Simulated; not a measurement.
# CoRu3: further runs on a relaxed guess, part 2 of 2

Aim: for this structure of CoRu3, see whether it has a gap, which orbitals make up the states near it and how charge is shared, tighten the relaxation and compute its phonons.

DFT PBE, scalar-relativistic, plane waves, PAW. Earlier steps stand in the parts before.

**5. A further run, with the input changed**

Input file input.yaml:

```yaml
crystal:
  lattice:
    - [2.6930211939, 0.0, 0.0]
    - [-1.346510597, 2.3322247669, 0.0]
    - [0.0, 0.0, 8.3715938579]
  atoms:
    - { symbol: Co, position: [0.6666666667, 0.3333333333, 0.5], spin: 1.49 }
    - { symbol: Ru, position: [0.3333333333, 0.6666666667, 0.7449192481] }
    - { symbol: Ru, position: [0.3333333333, 0.6666666667, 0.2550807519] }
    - { symbol: Ru, position: [0.6666666667, 0.3333333333, 0.0] }
basis:
  ecutwfc: 420
kpoints:
  mp_grid: { grid: [18, 18, 6] }
hamiltonian:
  xc: pbe
scf:
  occupations: { method: gaussian, width: 0.2 }
  max_iter: many
output:
  forces: true
  eigenvalues: true
  stress: true
magnetization:
  spin_polarized: true
```

Launch:

```console
$ dft run input.yaml --threads 4 --pin off --max-ram 8192MiB --backend cpu --events-out ev --progress --plain --runs-dir out
```

Log:

```text
Error: YAML parse error: error: line 19 column 13: invalid u64
  --> <input>:19:13
   |
17 | scf:
18 |   occupations: { method: gaussian, width: 0.2 }
19 |   max_iter: many
   |             ^ invalid u64
20 | output:
21 |   forces: true
   |
```

Wall time 0.04 s (4 threads of Intel Xeon at 2.70GHz, shared host); peak memory 0.027 GiB.

**6. Diagnosis**

Nothing was computed: the input was turned down at the start. Its message: «line 19 column 13: invalid u64»

In the input, scf.max_iter is many. The parser can't turn the typed value into what the key holds.

What to do: delete scf.max_iter (the default then holds).

**7. Force constants and dispersion**

Input file input.yaml:

```yaml
crystal:
  lattice:
    - [2.6930211939, 0.0, 0.0]
    - [-1.346510597, 2.3322247669, 0.0]
    - [0.0, 0.0, 8.3715938579]
  atoms:
    - { symbol: Co, position: [0.6666666667, 0.3333333333, 0.5], spin: 1.47 }
    - { symbol: Ru, position: [0.3333333333, 0.6666666667, 0.7449192481] }
    - { symbol: Ru, position: [0.3333333333, 0.6666666667, 0.2550807519] }
    - { symbol: Ru, position: [0.6666666667, 0.3333333333, 0.0] }
basis:
  ecutwfc: 420
kpoints:
  mp_grid: { grid: [18, 18, 6] }
hamiltonian:
  xc: pbe
scf:
  occupations: { method: gaussian, width: 0.2 }
output:
  eigenvalues: true
  populations: true
magnetization:
  spin_polarized: true
phonons:
  method: dfpt
  eigenvectors: true
  qmesh: [3, 3, 1]
  temperatures: { t_max: 1000, t_step: 100 }
  qpath:
    path:
      - [[0.0, 0.0, 0.0], [0.5, 0.0, 0.0], [0.33333333, 0.33333333, 0.0], [0.0, 0.0, 0.0], [0.0, 0.0, 0.5], [0.5, 0.0, 0.5], [0.33333333, 0.33333333, 0.5], [0.0, 0.0, 0.5]]
      - [[0.5, 0.0, 0.5], [0.5, 0.0, 0.0]]
      - [[0.33333333, 0.33333333, 0.5], [0.33333333, 0.33333333, 0.0]]
    npoints: 8
```

Launch:

```console
$ dft run input.yaml --threads 4 --pin off --max-ram 8192MiB --backend cpu --events-out ev --progress --plain --runs-dir out
```

Log:

```text
Warning: RAYON_NUM_THREADS=4 ignored (pool sized by the plan → 4); use --threads N
[... 9 set-up lines as earlier in the session ...]
Crystal: 4 atoms, lattice volume = 52.580 Å³
Basis set: ecut = 420 eV, 1053 PW (Γ), exchange–correlation on 40×40×120 points (8 copies of the dense FFT grid, shifted against one another)
Bands: 40, of which v1, the nominal top of the filled ones, is band 33 counted from 1 (32 counted from 0)
[... 2 set-up lines as earlier in the session ...]
Magnetic group: BNS 187.209 (UNI 1439), of the structure as read, at distance tolerance 3.7e-5 Å
k-points: 148 of 1944 (time reversal used)
[... 5 set-up lines as earlier in the session ...]
Initial density: superposition of atomic densities (chi_scale 0.1, normalization cell)
Starting moments: Σ|m| = 1.47 μB on 1 of 4 sites
[... 2 set-up lines as earlier in the session ...]
SCF 1 converged in 14 iterations: F = -22761.953610 eV  dr2 = 2.20e-10
a single point of the input's cell can leave the moments in the input for a lower state (scf.lower_state_search): this run first made a single point of its cell. This run's own SCFs start from the density of the state that the single point found, with the moments in the input. The single point stayed on the moments in the input.
[... 1 set-up line as earlier in the session ...]
Stability of the state it starts from, as read at its close in the collinear treatment: not read negative (Ritz values of 1 − χ₀K, real part plus size of imaginary part, from 0.62 to 0.79, by its mixing steps under the symmetry group of the SCF that read it); its run was given moments
Starting moments: Σ|m| = 1.47 μB on 1 of 4 sites; this step starts from the density that it was given
iter 1 solved again at ethr=2.49e-8 eV; its pass at ethr=3.10e-3 eV (dr2=1.62e-5 eV) is discarded
SCF iter   1: F=—  HF=-22761.953602 eV  |F-HF|=—  |Δ(HF+E_count)|=         —  Δρ=1.62e-6 (↑1.62e-6 ↓1.15e-6)  dr2=3.31e-10  dr2_m=8.57e-10  M=1.275 μB ∫|m|=1.651 μB  β_m=0.65  ethr=2.49e-8  ⟨swp⟩=3.9  Hψ=123048  notcnv=0
automatic band count: the SCF goes on with 46 bands, as 40 were too few: they end inside the smearing window of the response
eigensolver tolerance schedule: the retry pair's looser diagonalisation over-reported the residual by 48810.15 of it (diagonalisation noise at 0.64 of the residual, at the tolerance the schedule requests for it); recorded, not acted on — ethr = c·dr2/N_el stays at c = 1.0e-1
preconditioner: auto → none  [metal: Δε(μ)=0.003 eV  Ē_g=9.915 eV  σ=0.200 eV  W_gap=0.01  n_scr=6 (ndim 8)  ℏωp=29.4 eV  f_vac=0.000  D(μ)=3.69/eV (n_scr^D=50)]
SCF iter   2: F=—  HF=-22761.953610 eV  |F-HF|=—  |Δ(HF+E_count)|=   8.20e-6  Δρ=1.60e-6 (↑1.51e-6 ↓1.60e-6)  dr2=2.08e-8  dr2_m=4.25e-11  M=1.275 μB ∫|m|=1.651 μB  β_m=0.30  ethr=1.00e-12  ⟨swp⟩=3.3  Hψ=33182  notcnv=0
SCF iter   3: F=—  HF=-22761.953610 eV  |F-HF|=—  |Δ(HF+E_count)|=  1.35e-10  Δρ=2.06e-6 (↑2.06e-6 ↓1.41e-6)  dr2=2.38e-8  dr2_m=2.43e-10  M=1.275 μB ∫|m|=1.651 μB  β_m=0.19  ethr=1.00e-12  ⟨swp⟩=2.3  Hψ=22123  notcnv=0
SCF iter   4: F=—  HF=-22761.953610 eV  |F-HF|=—  |Δ(HF+E_count)|=   1.07e-9  Δρ=7.26e-7 (↑7.26e-7 ↓3.73e-7)  dr2=2.03e-9  dr2_m=6.67e-11  M=1.275 μB ∫|m|=1.651 μB  β_m=0.25  ethr=1.00e-12  ⟨swp⟩=2.1  Hψ=15999  notcnv=0
SCF iter   5: F=—  HF=-22761.953610 eV  |F-HF|=—  |Δ(HF+E_count)|=  8.37e-11  Δρ=4.75e-7 (↑4.75e-7 ↓1.58e-7)  dr2=2.42e-10  dr2_m=4.35e-11  M=1.275 μB ∫|m|=1.651 μB  β_m=0.28  ethr=1.00e-12  ⟨swp⟩=1.0  Hψ=13616  notcnv=0
SCF iter   6: F=—  HF=-22761.953610 eV  |F-HF|=—  |Δ(HF+E_count)|=  7.28e-12  Δρ=2.13e-7 (↑2.13e-7 ↓7.75e-8)  dr2=4.69e-11  dr2_m=8.93e-12  M=1.275 μB ∫|m|=1.651 μB  β_m=0.42  ethr=1.00e-12  ⟨swp⟩=1.0  Hψ=13616  notcnv=0
SCF iter   7: F=—  HF=-22761.953610 eV  |F-HF|=—  |Δ(HF+E_count)|=  7.28e-12  Δρ=1.03e-7 (↑1.03e-7 ↓7.29e-8)  dr2=2.02e-11  dr2_m=1.34e-12  M=1.275 μB ∫|m|=1.651 μB  β_m=0.50  ethr=1.00e-12  ⟨swp⟩=1.0  Hψ=13616  notcnv=0
SCF iter   8: F=—  HF=-22761.953610 eV  |F-HF|=—  |Δ(HF+E_count)|=  3.64e-12  Δρ=4.79e-8 (↑4.79e-8 ↓2.76e-8)  dr2=1.96e-12  dr2_m=4.53e-13  M=1.275 μB ∫|m|=1.651 μB  β_m=0.57  ethr=1.00e-12  ⟨swp⟩=1.0  Hψ=13616  notcnv=0
SCF iter   9: F=-22761.953610 eV  HF=-22761.953610 eV  |F-HF|=1.09e-11  |Δ(HF+E_count)|=    0.00e0  Δρ=6.72e-8 (↑1.70e-8 ↓6.72e-8)  dr2=5.45e-12  dr2_m=3.24e-13  M=1.275 μB ∫|m|=1.651 μB  ethr=1.00e-12  ⟨swp⟩=3.2  Hψ=47434  notcnv=0
SCF 2 converged in 9 iterations: F = -22761.953610 eV  dr2 = 5.45e-12
phonons: the bands overlap, so this run is a metal and interpolates without the dipole-dipole term. If the crystal is really an insulator or semiconductor, its LO-TO splitting is missing
NSCF: frozen V_eff on 148 k-points
NSCF: frozen V_eff on 524 k-points
DFPT response loops at q = (0, 0, 0) (fractional): preconditioner auto → Kerker (q_TF=auto, 2.826 Å⁻¹) (partly filled bands, converged f_vac=0.000); β = 1.00, the filter's whole step (`scf.mixing.beta` (0.30) is not read by the response loops under this deck's `scf.mixing.preconditioner`; to damp them name `kerker` or `kerker_dos`, under which they read `scf.mixing.beta`, and type it under 1.00, their step now; both keys bind the ground state too); Broyden in place of MSR1
NSCF: frozen V_eff on 2052 k-points
DFPT response loops at q = (0, 0.3333333333333333, 0) (fractional): mixed as the last ones told, above
phonons.qmesh, q = [0.0000, 0.3333, 0.0000]: its response loops start from zero, take more passes and end by a threshold: the memory limit or budget leaves too little room for the subspace of the ground state's own states beside the solves, or none could be made (phonons.method)
NSCF: frozen V_eff on 1980 k-points
DFPT response loops at q = (0.3333333333333333, 0.3333333333333333, 0) (fractional): mixed as the last ones told, above
phonons.qmesh, q = [0.3333, 0.3333, 0.0000]: its response loops start from zero, take more passes and end by a threshold: the memory limit or budget leaves too little room for the subspace of the ground state's own states beside the solves, or none could be made (phonons.method)
```

It took 80 min on 4 threads of Intel Xeon at 2.70GHz, shared host.

It was stopped at the time limit.

**8. Phonons at the zone centre**

input.yaml, as its differences from that of step 7:

```diff
@@ -26,9 +26 @@
   eigenvectors: true
-  qmesh: [3, 3, 1]
-  temperatures: { t_max: 1000, t_step: 100 }
-  qpath:
-    path:
-      - [[0.0, 0.0, 0.0], [0.5, 0.0, 0.0], [0.33333333, 0.33333333, 0.0], [0.0, 0.0, 0.0], [0.0, 0.0, 0.5], [0.5, 0.0, 0.5], [0.33333333, 0.33333333, 0.5], [0.0, 0.0, 0.5]]
-      - [[0.5, 0.0, 0.5], [0.5, 0.0, 0.0]]
-      - [[0.33333333, 0.33333333, 0.5], [0.33333333, 0.33333333, 0.0]]
-    npoints: 8
```

Launch:

```console
$ dft run input.yaml --threads 4 --pin off --max-ram 8192MiB --backend cpu --events-out ev --progress --plain --runs-dir out
```

Log:

```text
Warning: RAYON_NUM_THREADS=4 ignored (pool sized by the plan → 4); use --threads N
[... 9 set-up lines as earlier in the session ...]
Crystal: 4 atoms, lattice volume = 52.580 Å³
Basis set: ecut = 420 eV, 1053 PW (Γ), exchange–correlation on 40×40×120 points (8 copies of the dense FFT grid, shifted against one another)
Bands: 40, of which v1, the nominal top of the filled ones, is band 33 counted from 1 (32 counted from 0)
[... 2 set-up lines as earlier in the session ...]
Magnetic group: BNS 187.209 (UNI 1439), of the structure as read, at distance tolerance 3.7e-5 Å
k-points: 148 of 1944 (time reversal used)
[... 6 set-up lines as earlier in the session ...]
Starting moments: Σ|m| = 1.47 μB on 1 of 4 sites
[... 2 set-up lines as earlier in the session ...]
SCF 1 converged in 14 iterations: F = -22761.953610 eV  dr2 = 2.20e-10
a single point of the input's cell can leave the moments in the input for a lower state (scf.lower_state_search): this run first made a single point of its cell. This run's own SCFs start from the density of the state that the single point found, with the moments in the input. The single point stayed on the moments in the input.
k-points: 524 of 1944 (irreducible under 2 space group operations, time reversal used)
[... 1 set-up line as earlier in the session ...]
Stability of the state it starts from, as read at its close in the collinear treatment: not read negative (Ritz values of 1 − χ₀K, real part plus size of imaginary part, from 0.62 to 0.79, by its mixing steps under the symmetry group of the SCF that read it); its run was given moments
Starting moments: Σ|m| = 1.47 μB on 1 of 4 sites; this step starts from the density that it was given
iter 1 solved again at ethr=2.48e-8 eV; its pass at ethr=3.10e-3 eV (dr2=1.62e-5 eV) is discarded
SCF iter   1: F=—  HF=-22761.953604 eV  |F-HF|=—  |Δ(HF+E_count)|=         —  Δρ=1.61e-6 (↑1.61e-6 ↓1.19e-6)  dr2=2.88e-10  dr2_m=8.75e-10  M=1.275 μB ∫|m|=1.651 μB  β_m=0.65  ethr=2.48e-8  ⟨swp⟩=3.9  Hψ=433976  notcnv=0
automatic band count: the SCF goes on with 46 bands, as 40 were too few: they end inside the smearing window of the response
eigensolver tolerance schedule: the retry pair's looser diagonalisation over-reported the residual by 56045.17 of it (diagonalisation noise at 0.82 of the residual, at the tolerance the schedule requests for it); recorded, not acted on — ethr = c·dr2/N_el stays at c = 1.0e-1
preconditioner: auto → none  [metal: Δε(μ)=0.003 eV  Ē_g=9.915 eV  σ=0.200 eV  W_gap=0.01  n_scr=6 (ndim 8)  ℏωp=29.4 eV  f_vac=0.000  D(μ)=3.69/eV (n_scr^D=50)]
SCF iter   2: F=—  HF=-22761.953610 eV  |F-HF|=—  |Δ(HF+E_count)|=   6.94e-6  Δρ=1.49e-6 (↑1.39e-6 ↓1.49e-6)  dr2=1.77e-8  dr2_m=4.55e-11  M=1.275 μB ∫|m|=1.651 μB  β_m=0.30  ethr=1.00e-12  ⟨swp⟩=3.4  Hψ=117937  notcnv=0
SCF iter   3: F=—  HF=-22761.953610 eV  |F-HF|=—  |Δ(HF+E_count)|=  3.75e-10  Δρ=2.21e-6 (↑2.21e-6 ↓1.56e-6)  dr2=2.51e-8  dr2_m=4.20e-10  M=1.275 μB ∫|m|=1.651 μB  β_m=0.19  ethr=1.00e-12  ⟨swp⟩=2.1  Hψ=70022  notcnv=0
SCF iter   4: F=—  HF=-22761.953610 eV  |F-HF|=—  |Δ(HF+E_count)|=   1.20e-9  Δρ=6.16e-7 (↑6.16e-7 ↓3.42e-7)  dr2=1.15e-9  dr2_m=6.68e-11  M=1.275 μB ∫|m|=1.651 μB  β_m=0.23  ethr=1.00e-12  ⟨swp⟩=2.0  Hψ=59140  notcnv=0
SCF iter   5: F=—  HF=-22761.953610 eV  |F-HF|=—  |Δ(HF+E_count)|=  5.46e-11  Δρ=3.16e-7 (↑3.16e-7 ↓1.26e-7)  dr2=1.09e-10  dr2_m=1.94e-11  M=1.275 μB ∫|m|=1.651 μB  β_m=0.31  ethr=1.00e-12  ⟨swp⟩=1.0  Hψ=48208  notcnv=0
SCF iter   6: F=—  HF=-22761.953610 eV  |F-HF|=—  |Δ(HF+E_count)|=  3.64e-12  Δρ=1.55e-7 (↑1.50e-7 ↓1.55e-7)  dr2=4.58e-12  dr2_m=9.45e-12  M=1.275 μB ∫|m|=1.651 μB  β_m=0.36  ethr=1.00e-12  ⟨swp⟩=1.0  Hψ=48208  notcnv=0
SCF iter   7: F=—  HF=-22761.953610 eV  |F-HF|=—  |Δ(HF+E_count)|=  7.28e-12  Δρ=1.18e-7 (↑5.97e-8 ↓1.18e-7)  dr2=2.01e-11  dr2_m=1.18e-12  M=1.275 μB ∫|m|=1.651 μB  β_m=0.49  ethr=1.00e-12  ⟨swp⟩=1.0  Hψ=48208  notcnv=0
SCF iter   8: F=-22761.953610 eV  HF=-22761.953610 eV  |F-HF|=0.00e0  |Δ(HF+E_count)|=    0.00e0  Δρ=1.96e-8 (↑1.25e-8 ↓1.96e-8)  dr2=2.23e-13  dr2_m=4.33e-14  M=1.275 μB ∫|m|=1.651 μB  ethr=1.00e-12  ⟨swp⟩=3.3  Hψ=171610  notcnv=0
SCF 2 converged in 8 iterations: F = -22761.953610 eV  dr2 = 2.23e-13
DFPT response loops at Γ: preconditioner auto → Kerker (q_TF=auto, 2.826 Å⁻¹) (partly filled bands, converged f_vac=0.000); β = 1.00, the filter's whole step (`scf.mixing.beta` (0.30) is not read by the response loops under this deck's `scf.mixing.preconditioner`; to damp them name `kerker` or `kerker_dos`, under which they read `scf.mixing.beta`, and type it under 1.00, their step now; both keys bind the ground state too); Broyden in place of MSR1
SCF converged after 8 iterations
Magnetization: 1.2746 μB (33.1373 up, 31.8627 down)
Absolute magnetization: 1.6521 μB (∫|ρ↑−ρ↓|, with the PAW one-centre terms)
Spin contamination: 0.1704 ħ² per cell (⟨S²⟩ above its minimum at these occupations)
Per-site moments (μB) at R_I (Å): [(1.3372158384563237, 1.0614522631382148), (0.04550958614992386, 1.0614522631382148), (0.0455095861499238, 1.0614522631382148), (-0.08712603988492608, 1.0896190550809322)]
Free energy (F): -22761.953610 eV
Harris-Foulkes:  -22761.953610 eV  (|F-HF|=0.00e0)
Internal energy: -22761.879834 eV  (E = F + TS)
E sigma→0 (E₀):  -22761.916722 eV
Entropy (-TS):   -0.073776 eV (-18.444 meV/atom)
Fermi energy:    22.006449 eV
--- Per-component energies (eV) ---
  E_band       = -417.881891
  E_kinetic    = 1995.014917
  E_local      = -6831.613947  (includes V_loc(G=0)·N_el)
  E_nonlocal   = 1483.354951
  E_hartree    = 2505.324306
  E_xc         = -730.311736
  E_vxc        = -922.412551  (∫ρ·V_xc dr)
  E_paw        = -11896.936462  (= ΣΔE_a)
  E_vpaw       = -1152.873321  (= ΣTr[D̂ρ^β])
  E_aug_tail   = -0.000551  (compensation charges beyond the density's cutoff)
  E_ewald      = -9286.711312
  E_smearing   = -0.073776  (= −TS)
  E_closure    = -0.000000  (closes the sum)
  Σ components = -22761.953610   (vs F -22761.953610, Δ=0.00e0)
--- Band table (eV; the first three rows and the last of 1048) ---
  k-point 0 ↑: bands = ["-73.8300", "-51.1147", "-50.9873", "-50.9418", "-37.1343", "-37.0136", "-37.0136", "-21.4623", "-21.0031", "-20.6568", "-20.6568", "-20.6150", "-20.5446", "-20.5446", "-20.5103", "-20.5103", "13.8894", "15.7745", "15.8961", "16.3477", "19.2447", "19.2447", "19.2802", "19.2802", "19.2895", "19.3637", "19.5147", "19.5147", "19.7340", "20.0559", "20.0559", "20.3101", "20.3101", "21.7428", "21.7428", "22.5167", "22.5167", "23.0920", "23.0920", "23.2014", "31.4739", "36.2493", "36.9013", "38.0566", "38.9197", "39.5359"]
  k-point 1 ↑: bands = ["-73.8300", "-51.1147", "-50.9873", "-50.9419", "-37.1343", "-37.0136", "-37.0136", "-21.4631", "-21.0012", "-20.6568", "-20.6568", "-20.6161", "-20.5446", "-20.5446", "-20.5103", "-20.5103", "13.9672", "15.5014", "15.9097", "16.4541", "19.1868", "19.1868", "19.2079", "19.3557", "19.3557", "19.4938", "19.4938", "19.6864", "19.7490", "20.0069", "20.0069", "20.4042", "20.4042", "21.6590", "21.6590", "22.5452", "22.5452", "22.9196", "23.1066", "23.1066", "31.8180", "36.1495", "36.8642", "37.6841", "38.5890", "39.7661"]
  k-point 2 ↑: bands = ["-73.8299", "-51.1147", "-50.9871", "-50.9420", "-37.1343", "-37.0136", "-37.0136", "-21.4646", "-20.9974", "-20.6568", "-20.6568", "-20.6182", "-20.5446", "-20.5446", "-20.5103", "-20.5103", "14.1945", "15.0251", "15.9283", "16.5417", "19.1542", "19.1542", "19.2513", "19.3422", "19.3422", "19.5737", "19.5737", "19.6295", "19.8925", "19.8925", "20.4298", "20.5942", "20.5942", "21.4767", "21.4767", "22.2086", "22.5919", "22.5919", "23.1350", "23.1350", "32.6762", "35.6309", "36.7084", "37.0465", "38.6077", "39.8524"]
  k-point 523 ↓: bands = ["-72.2227", "-51.0277", "-50.8336", "-50.8304", "-35.6163", "-35.5179", "-35.4747", "-21.4211", "-21.3280", "-21.1799", "-21.0364", "-20.9820", "-20.8365", "-20.7959", "-20.7300", "-20.7036", "16.7407", "16.8987", "17.3678", "17.5856", "17.8334", "18.2620", "18.4957", "19.0450", "19.2587", "19.5363", "19.8995", "20.3605", "20.5412", "20.9997", "21.4064", "22.2765", "22.8616", "23.1748", "23.3162", "23.7060", "25.1765", "26.3054", "27.2744", "30.1319", "31.1730", "32.4495", "33.2866", "34.1695", "34.6200", "34.8798"]
--- Phonons (Γ-DFPT): 6 representative perturbations + reference, on 524 of 1944 k-points (Σ response iterations 19) ---
  k mesh reduced under 2 symmetry operations, with k and −k counted as one. Each operation leaves every solved perturbation unchanged. A smaller set is not used because it would not reduce the number of displacements times k-points to solve
  ASR residual: 5.622e-5 → 0.000e0 eV/Å²; symmetrization residual: 5.605e-5 eV/Å²
  ASR residual per site (eV/Å²): 5.62e-5 1.77e-5 1.77e-5 4.16e-5
  Γ frequencies (cm⁻¹): 0.00 0.00 0.00 125.49 125.49 139.72 139.72 191.48 191.48 197.27 230.38 267.77
  non-analytic LO–TO correction: not included (Born effective charges unavailable; polar crystals: no LO–TO splitting at Γ)
--- Löwdin populations: 4 sites ---
  site symbol       q [e]    m [muB]
     0     Co     16.6172     1.3254
     1     Ru     16.0086     0.0498
     2     Ru     16.0086     0.0498
     3     Ru     15.9026    -0.1124
  spilling = 0.007124 (of n_electrons = 65.000000)
```

Wall time 10 min (4 threads of Intel Xeon at 2.70GHz, shared host); peak memory 5.1 GiB.

Optical levels at the zone centre, without the three acoustic modes (i: imaginary):

```csv
cm⁻¹,meV,modes
125,15.6,2
140,17.3,2
191,23.7,2
197,24.5,1
230,28.6,1
268,33.2,1
```

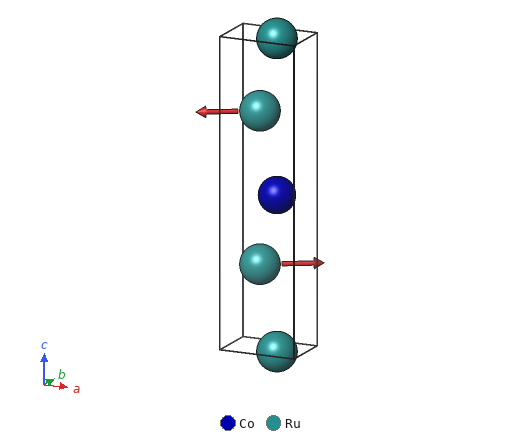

Displacements in the lowest optical mode (125 cm⁻¹), as red arrows in proportion to each atom's move. It is one member of a degenerate level, so its direction within the level is arbitrary.

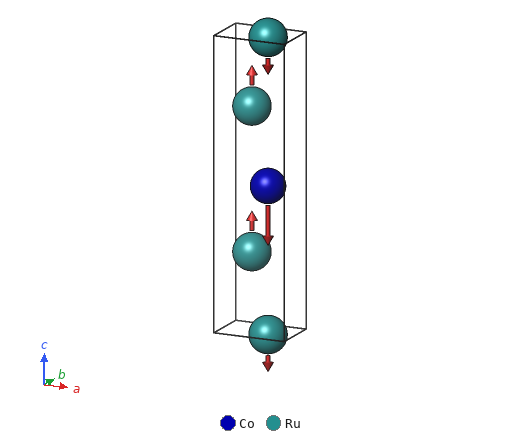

Displacements in the highest mode (268 cm⁻¹), as red arrows in proportion to each atom's move.

**9. Outcome**

What follows sums up all 2 parts.

```
                 quantity                          value
                      gap                   none (metal)
states at the Fermi level           3.45 per eV per cell
            Bader charges  Co +0.12, Ru -0.07 to +0.02 e
       optical modes at Γ                125 to 268 cm⁻¹
```

There is no gap at this level. Of the projected weight within 0.25 eV of the Fermi level, the largest part is Ru 4d (64 %) and Co 3d (32 %). Charge transfer between the atoms is small (Bader charges up to 0.1 e). All optical modes at Γ are real, so no distortion that keeps the cell lowers the energy to second order; that says nothing of other wave vectors. For a metal these values are sensitive to the k mesh. Other magnetic orders were not searched.
